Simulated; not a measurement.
# Screening in LaNbO4 (C2/c), part 2 of 2

How strongly does LaNbO4 (C2/c) screen? Routes: perturbation theory, a sum over states and the RPA step of G0W0.

Linear response on LDA, plane waves, PAW. Known limits of the many-body steps: not at the basis limit; f levels unsure; no spin-orbit coupling.

So far. Step 2 (Response to a homogeneous field): One over ε∞ averages 0.21, somewhat under the quarter of exact exchange in PBE0. Step 3 (Independent-particle spectrum): The sum gives ε∞ = 5.50, 5.11 and 5.40 without local fields.

**3. Independent-particle spectrum (continued)**

Level of this step: independent-particle optics on LDA, plane waves, PAW.

Independent particles, no local fields, Gaussian width 0.2 eV. Table of ε₁ by photon energy:

```
photon energy (eV)       xx      yy        zz
                 0     5.46    5.07      5.35
                 1     5.55    5.15      5.45
                 2     5.89    5.42      5.77
                 3     6.69    6.03      6.53
                 4     9.87    8.10      9.27
                 5     6.02    6.88      8.08
                 6     4.75    4.62      4.91
                 7     4.45    4.45      4.33
                 8     3.13    3.47      1.41
                 9   -0.360   0.566    -0.260
                10    -1.75  -0.632    -0.575
                11    -1.30   -1.44     -1.07
                12   -0.721  -0.675    -0.555
                13  -0.0615  -0.227   -0.0783
                14    0.699   0.539     0.569
                15    0.726   0.870     0.919
                16     1.13    1.31      1.36
                17     1.41    1.25      1.47
                18     1.32    1.40      1.71
                19     1.12    1.37      1.13
                20    0.727   1.000     0.600
                21    0.486   0.633    0.0811
                22    0.336  -0.123     0.214
                23   -0.777  -0.666    -0.842
                24   -0.351  -0.172    -0.298
                25   0.0182  0.0217  -0.00111
```

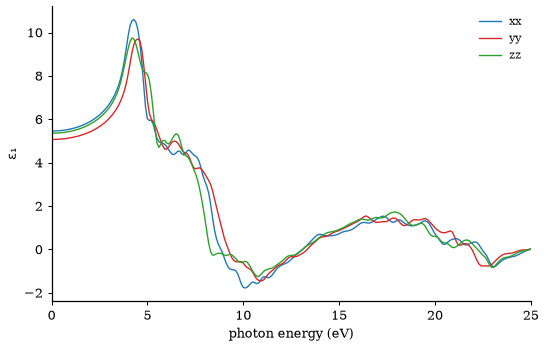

ε₁ against photon energy.

**4. RPA screening from the G0W0 run**

G0W0 replaces the xc potential by the self-energy, built once from these orbitals. Only a window of levels is corrected, while the sums run over the empty bands that the input names.

This step: G0W0 on LDA, plane waves, PAW.

File input.yaml:

```yaml
crystal:
  lattice:
    - [3.6708003299, -5.7595, 0.0]
    - [3.6708003299, 5.7595, 0.0]
    - [-3.4059400324, 0.0, 3.931042379]
  atoms:
    - { symbol: La, position: [0.6299844719, 0.3700155281, 0.25] }
    - { symbol: La, position: [0.3700155281, 0.6299844719, 0.75] }
    - { symbol: Nb, position: [0.1021045416, 0.8978954584, 0.25] }
    - { symbol: Nb, position: [0.8978954584, 0.1021045416, 0.75] }
    - { symbol: O, position: [0.0552478889, 0.6492337013, 0.3415243402] }
    - { symbol: O, position: [0.3507662987, 0.9447521111, 0.1584756598] }
    - { symbol: O, position: [0.9447521111, 0.3507662987, 0.6584756598] }
    - { symbol: O, position: [0.6492337013, 0.0552478889, 0.8415243402] }
    - { symbol: O, position: [0.7953590848, 0.7316029856, 0.8130016407] }
    - { symbol: O, position: [0.2683970144, 0.2046409152, 0.6869983593] }
    - { symbol: O, position: [0.2046409152, 0.2683970144, 0.1869983593] }
    - { symbol: O, position: [0.7316029856, 0.7953590848, 0.3130016407] }
kpoints:
  mp_grid: { grid: [4, 4, 4] }
hamiltonian:
  xc: lda
scf:
  occupations: { method: fixed }
gw:
  n_empty_bands: 763
  ecut_chi: 160.0
  qp_bands: [v4, c4]
  qp_kpoints: band_edges
  screening: { model: contour_deformation }
```

The run is started by

```bash
$ dft run input.yaml --threads 24 --pin off --max-ram 82944MiB --backend cuda --events-out ev --progress --plain --runs-dir out --devices 1 --max-vram 78GiB
```

Numbers of over 12 decimals in the logs are rounded to 6 here.

The log of the run:

```text
GPUs: using 1 of 1 available (devices: 1).
[...]
Crystal: 12 atoms, lattice volume = 166.220 Å³
Basis set: ecut = 420 eV, 3257 PW (Γ)
Bands: 60, of which v1, the nominal top of the filled ones, is band 48 counted from 1 (47 counted from 0)
Symmetry: 4 space group operations
[...]
k-points: 24 of 64
[...]
17    51     12.8948   -14.5577    -5.8491   -22.3343  0.7718    14.8807    14.8223  root
[...]
21    52     13.2007   -15.6413    -6.8850   -25.2573  0.7675    16.0822    15.9317  root ?
[...]
23    49     12.5688   -13.3739    -5.1997   -19.9654  0.7788    13.9857    13.9606  root
    23    50     12.5688   -13.3739    -5.1997   -19.9654  0.7788    13.9857    13.9606  root
    23    51     13.1124   -15.2632    -5.9612   -23.2763  0.7664    15.2340    15.1643  root
    23    52     13.1124   -15.2632    -5.9612   -23.2763  0.7664    15.2340    15.1643  root
[key lines of the parts left out:]
SCF converged after 8 iterations
```

The job ended after 61 s (1 × NVIDIA GB200 (shared by 2 runs) with 24 threads of Arm Neoverse V2, shared host; peak memory 4.4 GiB).

This step gave:

- bands summed: 811
- RPA ε∞ on this mesh (eigenvalues): 4.487, 4.595, 4.996
- plane waves in the screening matrix: 749
- G0W0 gap on the mesh: 5.364 eV
- k of the valence top: 0, 0, 0
- k of the conduction bottom: -0.5, -0.5, 0
- starting gap on the mesh: 3.660 eV
- least direct G0W0 gap on the computed points: 5.509 eV

The gap on the mesh goes from 3.66 eV to 5.36 eV, a correction of +1.70 eV. Between the two edge states, bare exchange in place of the xc potential would open the gap by 11.09 eV, and correlation takes back 9.39 eV.

Mean over the mesh in bins of 0.25 1/Å. Table of static inverse dielectric function, diagonal by length of q+G:

| length of q+G (Å⁻¹) | static inverse dielectric function, diagonal |
| --- | --- |
| 0.31 | 0.230 |
| 0.50 | 0.256 |
| 1.00 | 0.358 |
| 1.25 | 0.420 |
| 1.76 | 0.552 |
| 2.01 | 0.610 |
| 2.51 | 0.707 |
| 2.75 | 0.746 |
| 3.25 | 0.807 |
| 3.50 | 0.830 |
| 4.00 | 0.869 |
| 4.25 | 0.885 |
| 4.75 | 0.912 |
| 5.00 | 0.924 |
| 5.50 | 0.945 |
| 5.75 | 0.953 |
| 6.25 | 0.967 |
| 6.43 | 0.971 |

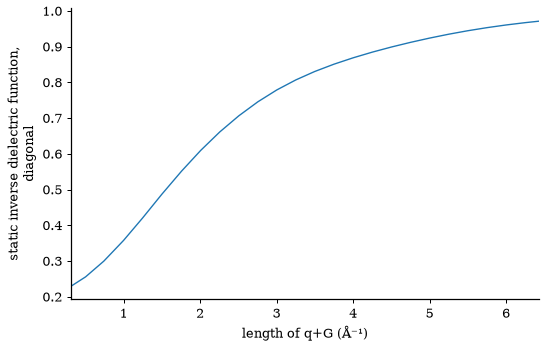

Static inverse dielectric function, diagonal against length of q+G.

**5. The values together**

Times are wall times on 1 × NVIDIA GB200 (shared by 2 runs) with 24 threads of Arm Neoverse V2, shared host, good to a factor of about two.

```csv
method,mesh,"ε∞, low",middle,high,mean,time
perturbation theory (local fields and xc kernel),4×4×6,4.62,4.73,5.15,4.83,8.4 s
sum over states (no local fields),6×6×6,5.11,5.40,5.50,5.34,9.4 s
"RPA with local fields, on the GW mesh",4×4×4,4.49,4.59,5.00,4.69,61 s
```

**6. Outcome**

```yaml
perturbation_theory_local_fields_and_xc_kernel: 4.62, 4.73, 5.15
sum_over_states_no_local_fields: 5.11, 5.40, 5.50
rpa_with_local_fields_on_the_gw_mesh: 4.49, 4.59, 5.00
```

In words: Mean Born effective charge: La1 4.60, Nb3 5.37, O5 -2.48, O9 -2.50 e. The most distinct maxima of the ε₂ (xx) lie at 4.8, 8.3 and 19.9 eV, the highest at 8.3 eV. The loss function (xx) has a distinct peak at 13.3 eV. The sum without local fields gives 5.34 in the mean against 4.83 by perturbation theory; local fields lower ε∞ and the xc kernel gives part of it back, though the sum also carries the error of its own mesh. The RPA values on the 4×4×4 mesh average 0.97 times those of perturbation theory (means 4.69 and 4.83). Without the xc kernel RPA should lie a little lower, and the mean does, by little. LDA usually puts the gap too low, which tends to raise ε∞. Ions are clamped, so the lattice part of the static constant is not in these numbers.

[Paths, hosts, dates, memory and timing lines, banners, echoed tables and standing remarks are left out of the program output.]

[Logs are printed without paths, hosts, clocks, repeated set-up lines and the standing remarks that a program may print on its own settings, such as how far it seeks lower states.]

[Runs of the session that timed out or met a known fault of the program may be left out.]

[Cells called generated may have been cut or substituted from an entry of the Crystallography Open Database or the Materials Project.]

[Hosts, paths, dates, database ids (printed as entryN), source tags and the programs' standing remarks are cut or masked in the printed files.]
